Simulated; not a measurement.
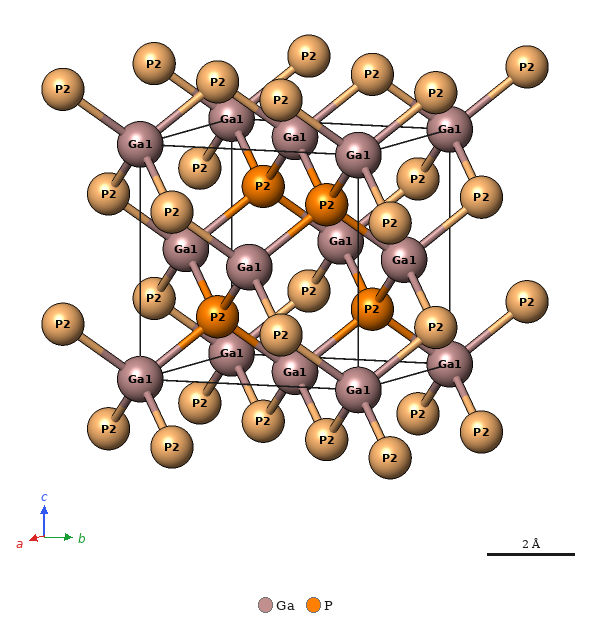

Fig. 1: The input geometry (ball-and-stick view of the cell 4 times as large as that of the calculation, set on its symmetry axes, seen slightly off an axis; neighbours outside the cell are drawn fainter; atoms are numbered from 1 in the order of the input). An atom can appear more than once, as a periodic image. Near neighbours in the periodic cell (some may lie outside the picture): Ga has 4 P at 2.36 Å; P has 4 Ga at 2.36 Å.

Single-point calculation of GaP

System: GaP (F-43m, 2 atoms in the cell).
Method: DFT PBE, scalar-relativistic, plane waves, PAW, no spin polarisation.

The structure derives from a Materials Project entry. Figures and captions count atoms from 1; the log counts them from 0 in places.

### Input
```yaml
crystal:
  lattice:
    - [0.0, 2.7258124945, 2.7258124945]
    - [2.7258124945, 0.0, 2.7258124945]
    - [2.7258124945, 2.7258124945, 0.0]
  atoms:
    - { symbol: Ga, position: [0.0, 0.0, 0.0] }
    - { symbol: P, position: [0.25, 0.25, 0.25] }
basis:
  ecutwfc: 420
kpoints:
  mp_grid: { grid: [6, 6, 6] }
hamiltonian:
  xc: pbe
scf:
  occupations: { method: gaussian, width: 0.1 }
output:
  forces: true
  stress: true
  eigenvalues: true
```

Run as:
```bash
dft run input.yaml --threads 8 --pin off --max-ram 16384MiB --backend cpu --events-out ev --progress --plain --runs-dir out
```

### What the program printed
```
Engine: dft, aarch64-unknown-linux-gnu
Pseudopotentials: kind: paw
Pseudopotential: Ga, paw, valence charge 13, recommended cutoff 420 eV (normal), Ga.paw
Pseudopotential: P, paw, valence charge 5, recommended cutoff 420 eV (normal), P.paw
Functional definition: PBE
  parameter kappa = 0.804
  parameter beta = 0.06672455060314922
  exchange = pbe_x(kappa = kappa, mu = beta*pi^2/3)
  correlation = pbe_c(beta = beta)
Crystal: 2 atoms, lattice volume = 40.506 Å³
Basis set: ecut = 420 eV, 749 PW (Γ), exchange–correlation on 54×54×54 points (8 copies of the dense FFT grid, shifted against one another)
Bands: 13, of which v1, the nominal top of the filled ones, is band 9 counted from 1 (8 counted from 0)
Symmetry: 24 space group operations
Space group: F-43m (ITA 216), of the structure as read, at distance tolerance 3.4e-5 Å
k-points: 16 of 216 (time reversal used)
Non-local potential: Ga, projectors of the file, l = 0: 2, l = 1: 2, l = 2: 3, l = 3: 1
Non-local potential: P, projectors of the file, l = 0: 2, l = 1: 2, l = 2: 2
PAW form: soft (Blöchl's): semilocal exchange-correlation on the pseudo side does not see the compensation charge
PAW one-centre angular grid: Ga, 590 points (default); XC on 64 Gauss nodes
PAW one-centre angular grid: P, 110 points (default); XC on 64 Gauss nodes
Initial density: superposition of atomic densities (neutral atoms: chi_scale 0, normalization atom), corrected by the library's trained network
Initial wavefunctions: pseudopotential atomic-orbital guess
Functional: x = pbe(κ = 0.804, μ = 0.2195149727645171), c = pbe(β = 0.06672455060314922)
SCF iter   1: F=—  HF=-4539.535526 eV  |F-HF|=—  |Δ(HF+E_count)|=         —  Δρ=1.43e-3  dr2=8.90e-4  ethr=1.77e-3  ⟨swp⟩=6.0  Hψ=1337  notcnv=0
preconditioner: auto → none  [insulator: Δε(μ)=1.645 eV  Ē_g=15.508 eV  σ=0.100 eV  W_gap=1.00  n_scr=14 (ndim 8)  ℏωp=24.8 eV  f_vac=0.013  D(μ)=0.00/eV (n_scr^D=0)  ε∞_Penn≈3.5]
SCF iter   2: F=—  HF=-4539.534750 eV  |F-HF|=—  |Δ(HF+E_count)|=   7.76e-4  Δρ=1.24e-3  dr2=4.11e-4  ethr=4.94e-6  ⟨swp⟩=2.4  Hψ=496  notcnv=0
SCF iter   3: F=—  HF=-4539.534553 eV  |F-HF|=—  |Δ(HF+E_count)|=   1.97e-4  Δρ=4.66e-4  dr2=6.19e-5  ethr=2.29e-6  ⟨swp⟩=2.7  Hψ=346  notcnv=0
SCF iter   4: F=—  HF=-4539.534598 eV  |F-HF|=—  |Δ(HF+E_count)|=   4.53e-5  Δρ=1.78e-4  dr2=6.93e-6  ethr=3.44e-7  ⟨swp⟩=2.0  Hψ=352  notcnv=0
SCF iter   5: F=—  HF=-4539.534596 eV  |F-HF|=—  |Δ(HF+E_count)|=   2.72e-6  Δρ=4.20e-5  dr2=8.08e-7  ethr=3.85e-8  ⟨swp⟩=2.1  Hψ=355  notcnv=0
SCF iter   6: F=—  HF=-4539.534596 eV  |F-HF|=—  |Δ(HF+E_count)|=   3.26e-7  Δρ=2.78e-5  dr2=1.57e-7  ethr=4.49e-9  ⟨swp⟩=2.0  Hψ=272  notcnv=0
SCF iter   7: F=-4539.534596 eV  HF=-4539.534596 eV  |F-HF|=7.15e-9  |Δ(HF+E_count)|=   1.75e-8  Δρ=6.00e-6  dr2=6.50e-9  ethr=5.56e-10  ⟨swp⟩=6.2  Hψ=1027  notcnv=0
SCF 1 converged in 7 iterations: F = -4539.534596 eV  dr2 = 6.50e-9
  greatest PAW one-centre occupation: 0.994 electrons in one spin orbital (limit 2), on the Ga atom at site 0 (counted from 0), in its partial waves of l = 2
```

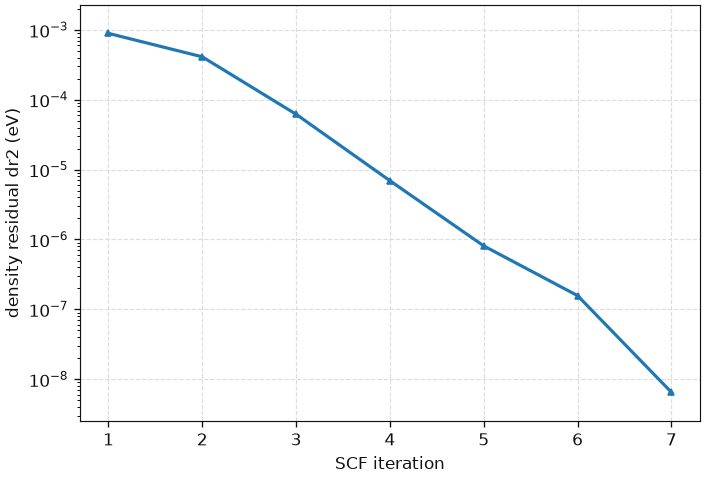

Fig. 2: Convergence of the self-consistent field: density residual dr2 against the SCF iteration. The residual falls at every step.

```
SCF converged after 7 iterations
Free energy (F): -4539.534596 eV
Harris-Foulkes:  -4539.534596 eV  (|F-HF|=7.15e-9)
Internal energy: -4539.534596 eV  (E = F + TS)
E sigma→0 (E₀):  -4539.534596 eV
Fermi energy:    7.910348 eV
--- Per-component energies (eV) ---
  E_band       = -58.290229
  E_kinetic    = 186.352759
  E_local      = -2200.964410  (includes V_loc(G=0)·N_el)
  E_nonlocal   = 458.870457
  E_hartree    = 1017.780540
  E_xc         = -130.778674
  E_vxc        = -119.030201  (∫ρ·V_xc dr)
  E_paw        = -2558.421097  (= ΣΔE_a)
  E_vpaw       = -419.075220  (= ΣTr[D̂ρ^β])
  E_aug_tail   = -0.000103  (compensation charges beyond the density's cutoff)
  E_ewald      = -1312.374068
  E_smearing   = -0.000000  (= −TS)
  E_closure    = -0.000000  (closes the sum)
  Σ components = -4539.534596   (vs F -4539.534596, Δ=0.00e0)
--- Forces (eV/Å), atoms counted from 1 ---
  atom   1  Ga     0.00000000     0.00000000     0.00000000
  atom   2  P     -0.00000000     0.00000000     0.00000000
  max |Σ_I F_I| component: 3.70e-17 eV/Å
--- Stress (GPa, compression-positive) ---
        2.476317       0.000000      -0.000000
        0.000000       2.476317       0.000000
       -0.000000       0.000000       2.476317
  P = ⅓ Tr σ = 2.4763 GPa (24.763 kbar)
--- Band table (eV; the first three rows and the last of 16) ---
  k-point 0: bands = ["-7.4530", "-7.4530", "-7.4530", "-7.3538", "-7.3538", "-5.4044", "7.0844", "7.0844", "7.0844", "8.9063", "10.9654", "10.9654", "10.9654"]
  k-point 1: bands = ["-7.4762", "-7.4452", "-7.4452", "-7.3537", "-7.3537", "-5.0484", "4.6973", "6.7135", "6.7135", "9.4942", "11.5133", "11.5133", "12.1069"]
  k-point 2: bands = ["-7.5167", "-7.4326", "-7.4326", "-7.3501", "-7.3501", "-4.1019", "1.8779", "6.1777", "6.1777", "8.9799", "11.8900", "11.8900", "14.6776"]
  k-point 15: bands = ["-7.5574", "-7.4071", "-7.3930", "-7.3741", "-7.3406", "-2.3715", "0.4785", "3.7106", "3.8231", "10.5601", "10.7282", "14.6276", "14.6509"]
```

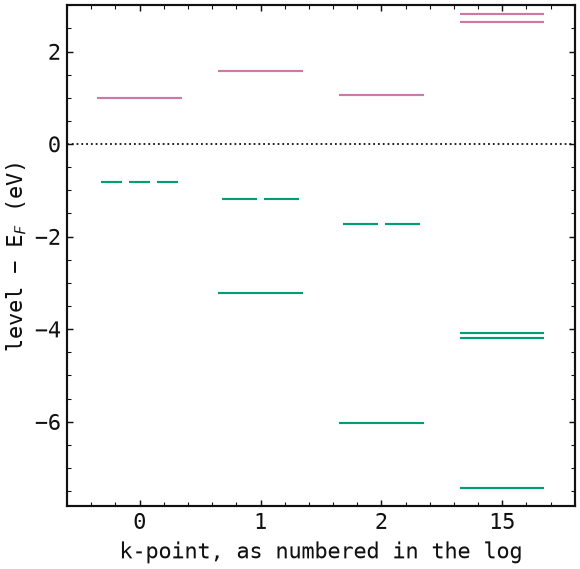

Fig. 3: Kohn–Sham levels near the Fermi level (dotted) at the few k-points that the log prints; levels within 0.02 eV of each other stand side by side. Among these points the highest filled and lowest empty levels are 1.82 eV apart; the gap on the full mesh, 1.65 eV, has an edge at a point that isn't printed.

### Results in brief

| quantity | value |
| --- | --- |
| outcome | converged |
| space group (tolerance 0.01 Å) | F-43m (216) |
| electrons treated | 18 |
| free energy | −4539.5346 eV |
| Fermi energy | 7.910 eV |
| gap on the k-point mesh | 1.65 eV |
| pressure | 2.48 GPa |
| largest force (length of the vector) | under 0.001 eV/Å |
| hardware | 8 threads of Arm Neoverse V1, 24 GiB of memory available, shared host |
| wall time | 0.89 s (CPU time 2 s) |
| peak memory | 0.32 GiB |
